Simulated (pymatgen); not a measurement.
# Which cubic lattice, and how large?

The plot shows the powder lines of a cubic crystal, for neutrons of 1.909 Å. The first eight lines stand at 2θ = 24.01°, 34.21°, 42.23°, 49.16°, 55.42°, 61.25°, 72.06° and 77.20°. What is the lattice, and how long is the edge of its cell?

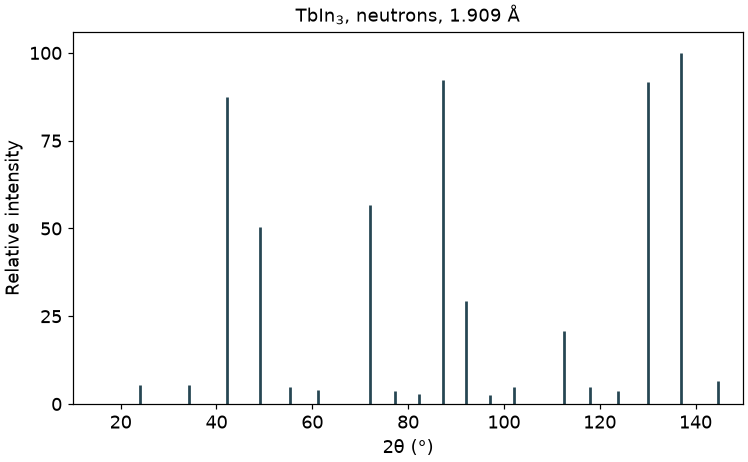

## Solution

For a cubic cell sin² θ = λ²(h² + k² + l²)/(4a²), so the values of sin² θ stand to each other as sums of three squares. Divided by the first they are whole numbers already:

```
2θ (°)   sin² θ  ratio to the first  whole number  hkl  a (Å)
 24.01  0.04326               1.000             1  100  4.589
 34.21  0.08651               2.000             2  110  4.589
 42.23  0.12977               3.000             3  111  4.589
 49.16  0.17303               3.999             4  200  4.589
 55.42  0.21622               4.998             5  210  4.590
 61.25  0.25951               5.998             6  211  4.590
 72.06  0.34599               7.997             8  220  4.590
 77.20  0.38923               8.997             9  221  4.590
```

The sums are 1, 2, 3, 4, 5, 6, 8, 9. Lines such as (100), which mixes even and odd indices and has an odd sum, rule out both face and body centring, so the lattice is primitive. Each line then gives a = λ√(h² + k² + l²)/(2 sin θ); the mean is 4.590 Å. The lines were computed for TbIn₃ (space group Pm3̄m) with a = 4.590 Å. Lines under 1 % of the strongest are left out.

Measured cost: 1.2 s on 1 thread of Arm Neoverse V2, shared host (pymatgen, neutron powder pattern, TbIn3).
